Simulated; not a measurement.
# Mg_Si in SiC (P6_3mc), charge +1, part 2 of 2

Aim: the structure, spin and electronic states of Mg_Si in SiC (P6_3mc) with charge +1. The model is a cell of 108 host atoms with 1 Si taken out and 1 Mg put in.

Plane-wave PAW DFT, r2SCAN; relaxation and single points of a defect supercell at fixed charge in a uniform background.

So far: Set-up; Relaxation, r2SCAN.

### 2. Relaxation, r2SCAN (continued)

Level of this step: plane-wave PAW DFT, r2SCAN; relaxation of all atoms of a defect supercell at fixed charge in a uniform background; PAW set soft_1.

Step by step:

```tsv
step	energy less that of the first step (eV)	largest force component (eV/Å)
1	0.0000	5.2732
2	-4.1621	2.3911
3	-5.5828	1.3431
4	-5.6964	0.2432
5	-5.7108	0.0682
6	-5.7123	0.0353
7	-5.7128	0.0090
```

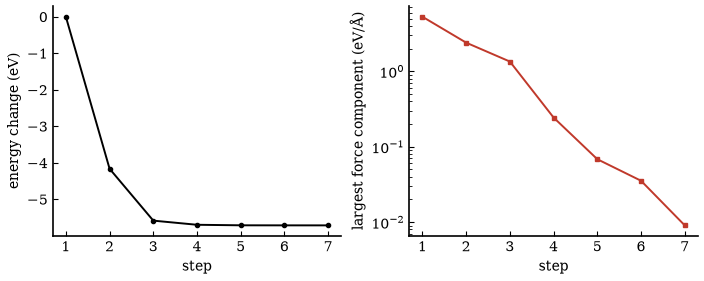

Energy and largest force along the relaxation.

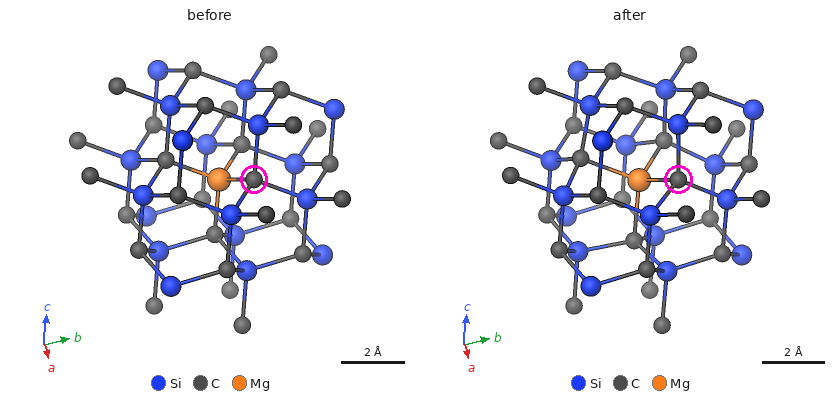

Before and after: the atoms that start within 5 Å of the centre. C107, which moves most, is ringed if it is among them.

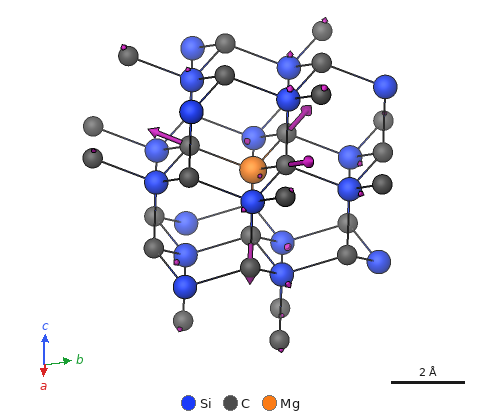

Displacements in the relaxation from the typed sites near the centre, exaggerated, the mean shift taken out; the longest in the cell stands for 0.24 Å.

The atoms that moved most (Å, from the sites as typed, ahead of the random displacement, the mean shift of all atoms taken out):

```tsv
atom	dx	dy	dz	length
C107	0.194	0.122	0.081	0.243
C71	-0.188	0.105	0.076	0.228
C104	-0.005	0.004	-0.225	0.225
C59	-0.008	-0.181	0.065	0.192
Si99	0.012	0.004	0.038	0.040
Si62	-0.029	0.017	-0.022	0.040
Si98	0.020	0.020	-0.024	0.037
C33	0.019	0.010	0.030	0.037
```

The largest force component ends at 0.0090 eV/Å, within the tolerance of 0.02 eV/Å. The energy fell by 5.71 eV, counted from the randomly displaced start.

Neighbours of Mg101 at the end:

```tsv
atom	distance (Å)
C59	2.089
C104	2.115
C107	2.116
C71	2.122
Si29	3.073
Si89	3.080
Si5	3.094
Si77	3.099
Si53	3.104
Si98	3.106
Si65	3.113
Si99	3.117
Si51	3.117
Si50	3.119
Si62	3.121
Si63	3.126
```

### 3. Single point

The relaxed structure is kept and the sampling changed to a 2×2×2 shifted mesh. This run also reports how far each state near the gap is spread, and the spin density at the nuclei.

The sampling is now a 2×2×2 shifted mesh.

Contents of qp1_M1.point/input.yaml:

```yaml
crystal:
  checkpoint: "../qp1_M1.relax.run"
  host: checkpoint
total_charge: 1
basis:
  ecutwfc: 500
  xc_grid: 2
hamiltonian:
  xc: r2scan
  pseudopotentials: { kind: paw, paw: { folder: soft_1 } }
kpoints:
  mp_grid: { grid: [2, 2, 2], shift: [0.5, 0.5, 0.5] }
magnetization:
  spin_polarized: true
  initial_magnetization: 1
  spin_locking: { lock_magnetization: hard }
scf:
  occupations: { method: fermi_dirac, width: 0.01 }
  max_iter: 80
output:
  forces: true
  eigenvalues: true
  charged_corrections:
    epsilon: [7.09, 7.09, 7.35]
    static_epsilon: [10.43, 10.43, 10.95]
    defect_position: [0.666667, 0.666667, 0.499722]
  eigenstates: { localisation: true }
  populations: true
  efg: {}
checkpoint:
  read: "../qp1_M1.relax.run"
  write: "../qp1_M1.point.run"
  compress: false
  write_wavefunctions: false
  write_every: 100000
```

On the command line:

```console
$ dft run input.yaml --threads 4 --pin off --max-ram 15073MiB --backend cpu --events-out ev --progress --plain --runs-dir out
```

Numbers of over 12 decimals in the logs are rounded to 6 here.

The program printed:

```text
[...]
crystal.checkpoint: the structure is that of <dir>, a `relax` run, at its step 7: its result, under r2scan at a charge of 1 e; 108 atoms read, 0 with a starting moment; crystal.structure_sha256 for this input is
[...]
Crystal: 108 atoms, lattice volume = 1116.095 Å³
Basis set: ecut = 500 eV, 28399 PW (Γ), exchange–correlation on 144×144×240 points (8 copies of the dense FFT grid, shifted against one another)
Bands: 327, of which v1, the nominal top of the filled ones, is band 219 counted from 1 (218 counted from 0)
Symmetry: 1 space group operations
[...]
k-points: 4 of 8 (time reversal used)
[...]
Stability of the state it starts from, as read at its close in the collinear treatment: not read, because the mixer in use, unlike msr1, does not test its closes by its own steps (another_mixer); its run was given moments
Starting moments: Σ|m| = 1 μB on 108 of 108 sites; this step starts from the density that it was given
[...]
SCF iter  12: F=-49424.192818 eV  HF=-49424.192818 eV  |F-HF|=8.45e-9  |Δ(HF+E_count)|=   3.13e-8  Δρ=7.45e-7 (↑7.36e-7 ↓7.45e-7)  dr2=1.55e-8  dr2_τ=1.26e-10  dr2_m=4.62e-10  M=1.000 μB ∫|m|=2.483 μB  ethr=1.99e-11  ⟨swp⟩=3.9  Hψ=6292  notcnv=0
SCF 1 converged in 12 iterations: F = -49424.192818 eV  dr2 = 1.55e-8
[...]
this state was not tested for a lower state beside it, because the mixer in use, unlike msr1, does not test its closes by its own steps (another_mixer; see scf.mixing.algorithm and scf.lower_state_search)
SCF converged after 12 iterations
Magnetization: 1.0000 μB (219.0000 up, 218.0000 down)
Absolute magnetization: 2.4893 μB (∫|ρ↑−ρ↓|, with the PAW one-centre terms)
[...]
Per-site moments (μB) at R_I (Å): [(2.015306749683464e-5, 0.775297), (-0.000252039, 0.776121), (8.665271492796112e-5, 0.775717), [... 105 left out ...]
Free energy (F): -49424.192818 eV
[...]
Internal energy: -49424.192814 eV  (E = F + TS)
E sigma→0 (E₀):  -49424.192816 eV
Entropy (-TS):   -0.000003 eV (-0.000 meV/atom)
Fermi energy:    9.432202 (↑ 9.409536, ↓ 9.455695) eV
[...]
--- Forces (eV/Å), atoms counted from 1 ---
  atom   1  Si     0.04242811    -0.01889099     0.03552701
  atom   2  Si    -0.01878504     0.01239783     0.00403426
  [... 26 atoms left out ...]
  atom  29  Si     0.14670844     0.15909560     0.07266714
  [... 23 atoms left out ...]
  atom  53  Si    -0.26281145     0.21585457    -0.22437806
  [... 5 atoms left out ...]
  atom  59  C      0.15618244    -0.12268536     0.14633986
  [... 5 atoms left out ...]
  atom  65  Si     0.03145118     0.21355323     0.14282554
  [... 5 atoms left out ...]
  atom  71  C      0.02360581    -0.05284579    -0.09178080
  [... 5 atoms left out ...]
  atom  77  Si    -0.08847855    -0.09572273     0.10553234
  [... 11 atoms left out ...]
  atom  89  Si     0.04247938    -0.13443643    -0.00258154
  [... 11 atoms left out ...]
  atom 101  Mg    -0.12103141     0.14071134    -0.03975486
  [... 2 atoms left out ...]
  atom 104  C     -0.00611527     0.00739500    -0.06549692
  [... 2 atoms left out ...]
  atom 107  C      0.12817536    -0.18626110     0.09723013
  [... 1 atom left out ...]
  max |Σ_I F_I| component: 5.77e-2 eV/Å
--- PAW observables at the nuclei: V_zz in 10²¹ V/m², potentials from the cell's mean, atoms counted from 1 ---
  [... 56 lines on atoms farther from the defect left out ...]
  atom  29  Si V_zz =    +1.505946   η = 0.4503   by run symmetry: allowed
            electrostatic potential = -1361.358223 V   contact ρ = 12850.767159 e/Å³   contact ρ_s (e/Å³): all electrons +0.176415, valence +0.165015
  [... 46 lines on atoms farther from the defect left out ...]
  atom  53  Si V_zz =    -1.101207   η = 0.3768   by run symmetry: allowed
[...]
atom  59  C  V_zz =    +1.528394   η = 0.0509   by run symmetry: allowed
[...]
atom  65  Si V_zz =    +1.428343   η = 0.5555   by run symmetry: allowed
[...]
atom  71  C  V_zz =    +1.888994   η = 0.0143   by run symmetry: allowed
[...]
atom  77  Si V_zz =    +1.202413   η = 0.7841   by run symmetry: allowed
[...]
atom  89  Si V_zz =    -1.110677   η = 0.9766   by run symmetry: allowed
[...]
atom 101  Mg V_zz =    -0.286178   η = 0.8005   by run symmetry: allowed
[...]
atom 104  C  V_zz =    +2.078745   η = 0.0124   by run symmetry: allowed
[...]
atom 107  C  V_zz =    +2.378963   η = 0.0078   by run symmetry: allowed
[...]
F Makov-Payne    = n/a  (the rows are of the electrons' constant alone; dft place-levels tells what screens the charge)
[...]
--- Band table (eV; the first three rows and the last of 8) ---
[...]
[... further k-points left out ...]
--- Löwdin populations: 108 sites ---
  site symbol       q [e]    m [muB]
     0     Si      2.9250    -0.0002
     1     Si      2.9262    -0.0006
  [... 26 atoms left out ...]
    28     Si      2.9612     0.0224
  [... 23 atoms left out ...]
    52     Si      2.9511    -0.0179
  [... 5 atoms left out ...]
    58      C      5.0550     0.3418
  [... 5 atoms left out ...]
    64     Si      2.9564    -0.0185
  [... 5 atoms left out ...]
    70      C      5.0259     0.3294
  [... 5 atoms left out ...]
    76     Si      2.9589    -0.0127
  [... 11 atoms left out ...]
    88     Si      2.9585    -0.0136
  [... 11 atoms left out ...]
   100     Mg      8.4588    -0.0114
  [... 2 atoms left out ...]
   103      C      5.0217     0.4725
  [... 2 atoms left out ...]
   106      C      5.0015    -0.4467
  [... 1 atom left out ...]
  spilling = 0.010041 (of n_electrons = 437.000000)
```

The job ended after 8 min (4 threads of Intel Xeon Platinum 8259CL at 2.50GHz (Skylake/Cascade Lake), shared host; peak memory 9.2 GiB).

Under r2SCAN at a 2×2×2 shifted mesh the largest force component on this structure is 0.33 eV/Å, so it isn't at rest in these settings.

States next to the filling edge at the first k-point, on the run's own zero (eigenstates.tsv). The participation number counts the atoms that a state is spread over, of 108; bands count from 0.

```tsv
spin	band	energy (eV)	occupation	participation	largest share on	share
down	212	8.667	1.00	67.9	C59	0.03
down	213	8.719	1.00	63.5	C107	0.04
down	214	8.817	1.00	74.2	C82	0.03
down	215	8.927	1.00	66.6	C31	0.03
down	216	8.956	1.00	70.8	C59	0.04
down	217	9.067	1.00	72.7	C48	0.03
down	218	9.612	0.00	14.6	C59	0.14
down	219	9.777	0.00	11.2	C104	0.19
down	220	12.271	0.00	100.5	Si64	0.02
down	221	12.295	0.00	100.7	Si87	0.02
down	222	12.563	0.00	97.0	Si15	0.02
up	213	8.709	1.00	61.3	C59	0.06
up	214	8.751	1.00	70.0	C56	0.03
up	215	8.887	1.00	72.2	C31	0.03
up	216	8.942	1.00	67.3	C103	0.03
up	217	9.050	1.00	49.4	C59	0.06
up	218	9.133	1.00	63.5	C104	0.05
up	219	9.517	0.00	7.9	C107	0.31
up	220	12.266	0.00	100.4	Si64	0.02
up	221	12.277	0.00	100.7	Si87	0.02
up	222	12.557	0.00	97.2	Si75	0.02
up	223	12.565	0.00	96.8	Si87	0.02
```

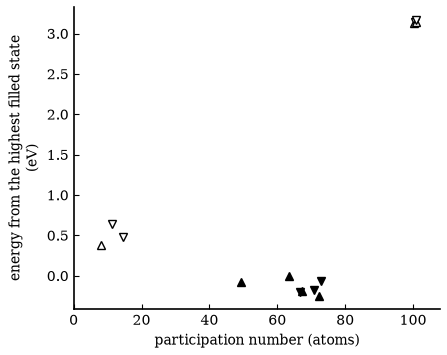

States next to the filling edge at the first k-point: energy against spread. Filled marks are occupied, open marks empty; triangles up and down are the spins.

Under r2SCAN at the first k-point of a 2×2×2 shifted mesh, the highest filled state is spin up, spread over 63 of 108 atoms, and the lowest empty one, 0.38 eV above it, is spin up, spread over 8 of 108 atoms.

Valence electrons by atom (Löwdin), nearest atoms first, with the excess over far atoms of the same element, which can also hold differences between inequivalent host sites (the log counts sites from 0):

```tsv
atom	distance from the centre (Å)	electrons	excess
Mg101	0.01	8.459	-
C59	2.08	5.055	0.083
C71	2.11	5.026	0.054
C104	2.12	5.022	0.050
C107	2.13	5.001	0.030
Si89	3.08	2.958	0.025
Si29	3.09	2.961	0.028
Si53	3.09	2.951	0.018
```

The largest moments in the atoms' spheres: C104 0.25, C107 -0.23, C59 0.18, C71 0.17, C47 0.07, C106 0.04 μB.

From the caveats of place-levels on the r2SCAN run of this state at a 2×2×2 shifted mesh, each cut to its opening words:

- charge +1 (1 μB): the host's ions (past the first shell or, of a walk that freed a part, those that it held) aren't shown at rest: they stand up to 0.041 Å off their sites, 1.40 [...]
- charge +1 (1 μB): flagged: stability check not made

### 4. Outcome

```json
{"charge": "+1", "total moment": "1.00 μB, locked in the input", "energy over the lowest state of this charge, uncorrected": "0.05 eV", "energy gained in the first finished relaxation of this state as set up": "5.71 eV, from the randomly displaced start", "largest displacement from the ideal sites": "0.24 Å", "neighbours of Mg101": "C 2.09, C 2.11, C 2.12, C 2.12, Si 3.07, Si 3.08, Si 3.09, Si 3.10, Si 3.10, Si 3.11, Si 3.11, Si 3.12, Si 3.12, Si 3.12 Å", "move of Mg101 off its site": "0.02 Å", "highest filled state at the first k-point": "spin up, spread over 63 of 108 atoms", "lowest empty state at the first k-point": "0.38 eV above it, spin up, spread over 8 of 108 atoms", "largest moment in an atom's sphere": "0.25 μB on C104; 1 other comes within a tenth of that"}
```

At charge +1 the cell relaxes by 5.71 eV from its start (a figure that depends in part on that start) in its first finished relaxation; after the last one (r2SCAN) atoms stand up to 0.24 Å from the ideal sites; at the first k-point the highest filled state is spread over 63 of 108 atoms and the lowest empty one lies 0.38 eV above it. place-levels (r2SCAN) holds charge +1 at 3 μB (lowest) and 1 μB (0.05 eV over the lowest), and puts (+1/0) at 0.00 eV (with band filling) above the valence top, with a gap of 2.37 eV. Another run of this charge, with another spin or start, lies 0.05 eV lower under r2SCAN at a 2×2×2 shifted mesh, a margin that sampling or further relaxation can turn. The energy fell by 5.713 eV from the randomly displaced start; against the sites as typed, C107 ends farthest off, by 0.24 Å, once the mean shift is taken out. Limits: r2SCAN makes the gap too small and tends to spread out bound carriers; force components of up to 0.33 eV/Å remain in a run at the final settings.

[Logs are printed without paths, hosts, clocks, repeated set-up lines and the standing remarks that a program may print on its own settings, such as how far it seeks lower states.]

[Hosts, paths, dates, database ids (printed as entryN), source tags and the programs' standing remarks are cut or masked in the printed files.]

[A defect's name tells the site on which it was built; relaxed atoms can leave that site.]

[For some hosts the program warned that the k-mesh of the response run may be too coarse for force constants and the static dielectric constant; such warnings are not shown here.]
